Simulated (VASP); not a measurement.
# Magnetic order in a calculation of Cr₂CdS₄

Cr₂CdS₄ (space group Fd3̄m, No. 227). Collinear spins, PBE+U in VASP. Red arrows stand for moments up, blue ones for moments down; the arrows' direction in space is only a way to draw them. Other atoms are drawn small. Thin lines mark a cell that repeats in the calculation.

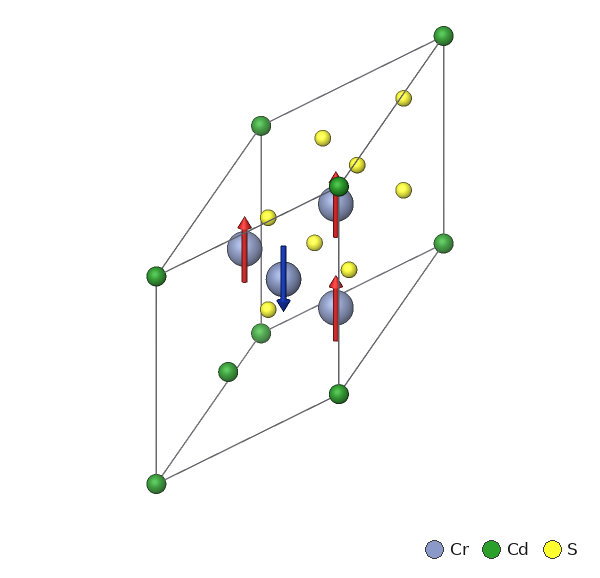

The Cr atoms carry 3.01 to 3.09 μB each, as VASP attributes them to the atoms. Weaker moments, up to 0.11 μB on S, have no arrow. The moments don't cancel: 6.00 μB remain in this cell. Whether this order is the lowest in energy takes runs of other orders to tell.

The run (VASP, SCF, PBE+U, spin-polarised, Cr2CdS4, 14 atoms, k-mesh 6×6×6, cutoff 350 eV) took 9.2 min on 4 MPI ranks of AMD EPYC 7R13 (Zen 3), shared host.
